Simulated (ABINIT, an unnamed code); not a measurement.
**K2NaInF6 (Fm-3m): G0W0 with ABINIT, start to end**

Wanted: ground state, empty states, screening and self-energy for K2NaInF6 (Fm-3m).

Method: PBEsol and many-body steps on it, plane waves, in ABINIT 10.8.3.

### Step 1. The structure

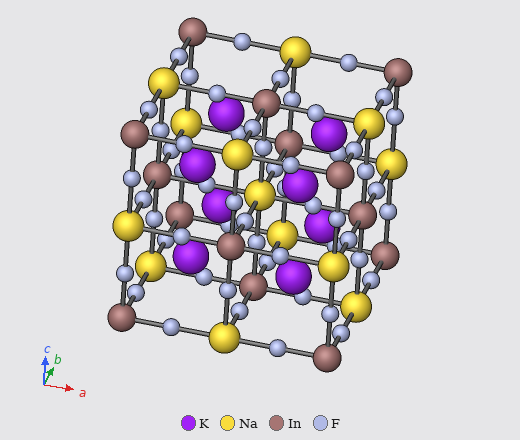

Start, viewed from a free direction; potassium purple, sodium yellow, indium brown, fluorine light blue. This picture shows the conventional cell, with its axes. Some periodic images of atoms are drawn too.

Structure file:

```cif
data_structure
_symmetry_space_group_name_H-M 'P 1'
_symmetry_Int_Tables_number 1
_cell_length_a 6.1742
_cell_length_b 6.1742
_cell_length_c 6.1742
_cell_angle_alpha 60.000
_cell_angle_beta 60.000
_cell_angle_gamma 60.000
_cell_volume 166.43
loop_
_atom_site_label
_atom_site_type_symbol
_atom_site_fract_x
_atom_site_fract_y
_atom_site_fract_z
_atom_site_occupancy
K1 K 0.75000 0.75000 0.75000 1
K2 K 0.25000 0.25000 0.25000 1
Na3 Na 0.50000 0.50000 0.50000 1
In4 In 0.00000 0.00000 0.00000 1
F5 F 0.75948 0.24052 0.24052 1
F6 F 0.24052 0.24052 0.75948 1
F7 F 0.24052 0.75948 0.75948 1
F8 F 0.24052 0.75948 0.24052 1
F9 F 0.75948 0.24052 0.75948 1
F10 F 0.75948 0.75948 0.24052 1
```

The cell and positions are those that the Materials Project relaxed with its own functionals (PBE, PBE+U or r2SCAN), kept fixed.

### Step 2. Ground state

This step: ABINIT 10.8.3; DFT, PBEsol, plane waves, norm-conserving pseudopotentials.

The ground-state density comes first.

Contents of run.abi:

```
acell 3*1.0 Angstrom
rprim 
  0.000000000000 4.365792000000 4.365792000000
  4.365792000000 0.000000000000 4.365792000000
  4.365792000000 4.365792000000 0.000000000000
ntypat 4
znucl 19 11 49 9
natom 10
typat 1 1 2 3 4 4 4 4 4 4
xred 
  0.750000000000 0.750000000000 0.750000000000
  0.250000000000 0.250000000000 0.250000000000
  0.500000000000 0.500000000000 0.500000000000
  0.000000000000 0.000000000000 0.000000000000
  0.759484000000 0.240516000000 0.240516000000
  0.240516000000 0.240516000000 0.759484000000
  0.240516000000 0.759484000000 0.759484000000
  0.240516000000 0.759484000000 0.240516000000
  0.759484000000 0.240516000000 0.759484000000
  0.759484000000 0.759484000000 0.240516000000
pp_dirpath "pseudos"
pseudos "K.upf, Na.upf, In.upf, F.upf"
ecut 38
ngkpt 4 4 4
nshiftk 1
shiftk 0 0 0
kptopt 1
chksymbreak 0
nband 54
occopt 1
tolvrs 1e-10
nstep 60
prtwf 0
optforces 0
optstress 0
indata_prefix "in"
outdata_prefix "out"
tmpdata_prefix "tmp"
```

On the command line:

```sh
$ OMP_NUM_THREADS=1 mpirun -n 8 abinit run.abi > log
```

Numbers of over 12 decimals in the logs are rounded to 6 here.

Log:

```text
.Version 10.8.3 of ABINIT. v10.8.2 released Aug 2026.

 Symmetries : space group Fm -3 m (#225); Bravais cF (face-center cubic)
================================================================================
 Values of the parameters that define the memory need of the present run
     intxc =       0    ionmov =       0      iscf =       7    lmnmax =       6
     lnmax =       6     mgfft =      72  mpssoang =       3    mqgrid =    3001
     natom =      10  nloc_mem =       1    nspden =       1   nspinor =       1
    nsppol =       1      nsym =      48    n1xccc =    2501    ntypat =       4
    occopt =       1   xclevel =       2
-    mband =          54        mffmem =           1         mkmem =           1
       mpw =       12569          nfft =      373248          nkpt =           8
================================================================================
  Rough estimation (10% accuracy) of disk space for files :
================================================================================

--------------------------------------------------------------------------------
------------- Echo of variables that govern the present computation ------------
--------------------------------------------------------------------------------
 -outvars: echo values of preprocessed input variables --------
            acell      1.8897261259E+00  1.8897261259E+00  1.8897261259E+00 Bohr

      chksymbreak           0
             ecut      3.80000000E+01 Hartree
-          fftalg         312

              ixc     -116133
              kpt      0.00000000E+00  0.00000000E+00  0.00000000E+00
                       2.50000000E-01  0.00000000E+00  0.00000000E+00
                       5.00000000E-01  0.00000000E+00  0.00000000E+00
                       2.50000000E-01  2.50000000E-01  0.00000000E+00
                       5.00000000E-01  2.50000000E-01  0.00000000E+00
                      -2.50000000E-01  2.50000000E-01  0.00000000E+00
                       5.00000000E-01  5.00000000E-01  0.00000000E+00
                      -2.50000000E-01  5.00000000E-01  2.50000000E-01
         kptrlatt        4    0    0      0    4    0      0    0    4
          kptrlen      4.66699029E+01
P           mkmem           1
            natom          10
            nband          54
            ngfft          72      72      72
             nkpt           8
            nstep          60
             nsym          48
           ntypat           4
              occ      2.000000  2.000000  2.000000  2.000000  2.000000  2.000000
                       2.000000  2.000000  2.000000  2.000000  2.000000  2.000000
                       2.000000  2.000000  2.000000  2.000000  2.000000  2.000000
                       2.000000  2.000000  2.000000  2.000000  2.000000  2.000000
                       2.000000  2.000000  2.000000  2.000000  2.000000  2.000000
                       2.000000  2.000000  2.000000  2.000000  2.000000  2.000000
                       2.000000  2.000000  2.000000  2.000000  2.000000  2.000000
                       2.000000  2.000000  2.000000  0.000000  0.000000  0.000000
                       0.000000  0.000000  0.000000  0.000000  0.000000  0.000000
        optforces           0
        optstress           0
            prtwf           0
            rprim      0.0000000000E+00  4.3657920000E+00  4.3657920000E+00
                       4.3657920000E+00  0.0000000000E+00  4.3657920000E+00
                       4.3657920000E+00  4.3657920000E+00  0.0000000000E+00
          spgroup         225

           tolvrs      1.00000000E-10

             xred      7.5000000000E-01  7.5000000000E-01  7.5000000000E-01
                       2.5000000000E-01  2.5000000000E-01  2.5000000000E-01
[...]
znucl       19.00000   11.00000   49.00000    9.00000

================================================================================

 chkinp: Checking input parameters for consistency.

================================================================================
== DATASET  1 ==================================================================
-   mpi_nproc: 8, omp_nthreads: 1 (-1 if OMP is not activated)

--- !DatasetInfo
iteration_state: {dtset: 1, }
dimensions: {natom: 10, nkpt: 8, mband: 54, nsppol: 1, nspinor: 1, nspden: 1, mpw: 12569, }
cutoff_energies: {ecut:  38.0, pawecutdg:  -1.0, }
electrons: {nelect:   9.00000000E+01, charge:   0.00000000E+00, occopt:   1.00000000E+00, tsmear:   1.00000000E-02, }

 Real(R)+Recip(G) space primitive vectors, cartesian coordinates (Bohr,Bohr^-1):
 R(1)=  0.0000000  8.2501512  8.2501512  G(1)= -0.0606049  0.0606049  0.0606049
 R(2)=  8.2501512  0.0000000  8.2501512  G(2)=  0.0606049 -0.0606049  0.0606049
 R(3)=  8.2501512  8.2501512  0.0000000  G(3)=  0.0606049  0.0606049 -0.0606049
 Unit cell volume ucvol=  1.1230930E+03 bohr^3
 Angles (23,13,12)=  6.00000000E+01  6.00000000E+01  6.00000000E+01 degrees

 getcut: wavevector=  0.0000  0.0000  0.0000  ngfft=  72  72  72
         ecut(hartree)=     38.000   => boxcut(ratio)=   2.22382

 getcut : COMMENT -
  Note that boxcut > 2.2 ; recall that boxcut=Gcut(box)/Gcut(sphere) = 2
  is sufficient for exact treatment of convolution.
  Such a large boxcut is a waste : you could raise ecut
  e.g. ecut=   46.980858 Hartrees makes boxcut=2

[...]
8.02640095E+03                                ecore*ucvol(ha*bohr**3)
--------------------------------------------------------------------------------

_setup2: Arith. and geom. avg. npw (full set) are   12563.109   12563.104

================================================================================

--- !BeginCycle
iteration_state: {dtset: 1, }
solver: {iscf: 7, nstep: 60, nline: 4, wfoptalg: 0, }
tolerances: {tolvrs: 1.00E-10, }

     iter   Etot(hartree)      deltaE(h)  residm     vres2
 ETOT  1  -451.74670566206    -4.517E+02 2.495E-01 2.331E+03
 ETOT  2  -452.42116064089    -6.745E-01 6.582E-03 1.412E+03
 ETOT  3  -452.73907047241    -3.179E-01 5.046E-03 1.336E+02
 ETOT  4  -452.75102724472    -1.196E-02 1.546E-03 1.473E+01
 ETOT  5  -452.75162429346    -5.970E-04 6.518E-04 7.609E-01
 ETOT  6  -452.75164676142    -2.247E-05 2.874E-04 1.944E-01
 ETOT  7  -452.75165286157    -6.100E-06 2.705E-04 2.138E-02
 ETOT  8  -452.75165385134    -9.898E-07 1.873E-04 1.624E-03
 ETOT  9  -452.75165395435    -1.030E-07 2.535E-04 1.270E-04
 ETOT 10  -452.75165396593    -1.158E-08 1.162E-04 4.528E-06
 ETOT 11  -452.75165396623    -2.940E-10 2.343E-04 3.384E-07
 ETOT 12  -452.75165396628    -5.008E-11 6.911E-05 3.498E-08
 ETOT 13  -452.75165396629    -1.683E-11 1.924E-04 2.469E-09
 ETOT 14  -452.75165396630    -1.074E-11 6.715E-05 7.532E-10
 ETOT 15  -452.75165396627     3.104E-11 1.591E-04 3.224E-12

 At SCF step   15       vres2   =  3.22E-12 < tolvrs=  1.00E-10 =>converged.

--- !ResultsGS
iteration_state: {dtset: 1, }
comment   : Summary of ground state results
lattice_vectors:
- [  0.0000000,   8.2501512,   8.2501512, ]
- [  8.2501512,   0.0000000,   8.2501512, ]
- [  8.2501512,   8.2501512,   0.0000000, ]
lattice_lengths: [  11.66748,   11.66748,   11.66748, ]
lattice_angles: [ 60.000,  60.000,  60.000, ] # degrees, (23, 13, 12)
lattice_volume:   1.1230930E+03
convergence: {deltae:  3.104E-11, res2:  3.224E-12, residm:  1.591E-04, diffor:  0.000E+00, }
etotal    :  -4.52751654E+02
entropy   :   0.00000000E+00
fermie    :  -2.54798510E-02
cartesian_stress_tensor: null
pressure_GPa: null
xred      :
- [  7.5000E-01,   7.5000E-01,   7.5000E-01,  K]
- [  2.5000E-01,   2.5000E-01,   2.5000E-01,  K]
- [  5.0000E-01,   5.0000E-01,   5.0000E-01, Na]
- [  0.0000E+00,   0.0000E+00,   0.0000E+00, In]
- [  7.5948E-01,   2.4052E-01,   2.4052E-01,  F]
- [  2.4052E-01,   2.4052E-01,   7.5948E-01,  F]
- [  2.4052E-01,   7.5948E-01,   7.5948E-01,  F]
- [  2.4052E-01,   7.5948E-01,   2.4052E-01,  F]
- [  7.5948E-01,   2.4052E-01,   7.5948E-01,  F]
- [  7.5948E-01,   7.5948E-01,   2.4052E-01,  F]
cartesian_forces: null
force_length_stats: {min: null, max: null, mean: null, }

 Integrated electronic density in atomic spheres:
 ------------------------------------------------
 Atom  Sphere_radius  Integrated_density
[...]
================================================================================

 ----iterations are completed or convergence reached----

 Mean square residual over all n,k,spin=   10.390E-07; max=  15.912E-05
 reduced coordinates (array xred) for   10 atoms
[...]
0.240516000000      0.240516000000      0.759484000000
       0.240516000000      0.759484000000      0.759484000000
       0.240516000000      0.759484000000      0.240516000000
       0.759484000000      0.240516000000      0.759484000000
       0.759484000000      0.759484000000      0.240516000000
 rms dE/dt=  0.0000E+00; max dE/dt=  0.0000E+00; dE/dt below (all hartree)
    1       0.000000000000      0.000000000000      0.000000000000
    2       0.000000000000      0.000000000000      0.000000000000
    3       0.000000000000      0.000000000000      0.000000000000
    4       0.000000000000      0.000000000000      0.000000000000
    5       0.000000000000      0.000000000000      0.000000000000
    6       0.000000000000      0.000000000000      0.000000000000
    7       0.000000000000      0.000000000000      0.000000000000
    8       0.000000000000      0.000000000000      0.000000000000
    9       0.000000000000      0.000000000000      0.000000000000
   10       0.000000000000      0.000000000000      0.000000000000

 cartesian coordinates (angstrom) at end:
[...]
6      4.365792     4.365792     2.100086
    7      6.631498     4.365792     4.365792
    8      4.365792     2.100086     4.365792
    9      4.365792     6.631498     4.365792
   10      4.365792     4.365792     6.631498
 length scales=  1.889726125908  1.889726125908  1.889726125908 bohr
              =  1.000000000000  1.000000000000  1.000000000000 angstroms
 prteigrs : about to open file out_EIG
 Fermi (or HOMO) energy (hartree) =  -0.02548   Average Vxc (hartree)=  -0.33032
 Eigenvalues (hartree) for nkpt=   8  k points:
 kpt#   1, nband= 54, wtk=  0.01563, kpt=  0.0000  0.0000  0.0000 (reduced coord)
  -4.11188   -2.58846   -2.58846   -2.58846   -1.72836   -0.98326   -0.98272   -0.74258
  -0.73553   -0.73553   -0.73553   -0.73139   -0.73139   -0.69809   -0.69809   -0.69809
  -0.41154   -0.41154   -0.41154   -0.40732   -0.40732   -0.37952   -0.37952   -0.37952
  -0.37783   -0.37783   -0.37783   -0.16855   -0.10028   -0.10028   -0.10028   -0.06496
  -0.06496   -0.06496   -0.04155   -0.04155   -0.04155   -0.03860   -0.03860   -0.03860
  -0.03264   -0.03264   -0.02548   -0.02548   -0.02548    0.16313    0.31889    0.31889
   0.31889    0.31905    0.32951    0.32951    0.40280    0.40345
 prteigrs : prtvol=0 or 1, do not print more k-points.

--- !EnergyTerms
iteration_state     : {dtset: 1, }
comment             : Components of total free energy in Hartree
kinetic             :  2.13037914565908E+02
hartree             :  1.65763558259430E+02
xc                  : -7.99894053796347E+01
Ewald energy        : -2.40079372874561E+02
psp_core            :  7.14669307334119E+00
local_psp           : -4.79494467598072E+02
non_local_psp       : -3.91365740126831E+01
total_energy        : -4.52751653966272E+02
total_energy_eV     : -1.23200001295830E+04
band_energy         : -5.49609497019939E+01

== END DATASET(S) ==============================================================
================================================================================

 -outvars: echo values of variables after computation  --------
           etotal     -4.5275165397E+02
            nband          54
             nkpt           8
          spgroup         225
 [... the other variables as echoed above ...]

 Calculation completed.
```

Elapsed: 1.7 min, on 8 MPI ranks of Intel Xeon Platinum 8259CL at 2.50GHz (Skylake/Cascade Lake), shared host; peak memory 1.5 GiB.

This step gave:

* total energy: -12320.0001 eV
* gap: 5.132 eV
* k of the valence top: 0, 0, 0
* k of the conduction bottom: 0, 0, 0
* least direct gap: 5.132 eV

The gap is direct, at Γ.

(Part 1 of 3 ends here.)

[Paths, hosts, dates, memory and timing lines, banners, echoed tables and standing remarks are left out of the program output.]

[Logs are printed without paths, hosts, clocks, repeated set-up lines and the standing remarks that a program may print on its own settings, such as how far it seeks lower states.]

[Runs of the session that timed out or met a known fault of the program may be left out.]

[Hosts, paths, dates, database ids (printed as entryN), source tags and the programs' standing remarks are cut or masked in the printed files.]

[G0W0 gaps are taken among the corrected bands and points alone; a level outside them can change the order at an edge.]

[Where the unnamed code stands beside ABINIT at settings called matched, ABINIT's density can come from a denser mesh and the files from another edition; pairs whose starting gaps differed by over 0.03 eV were left out, so agreement reads better than it is.]
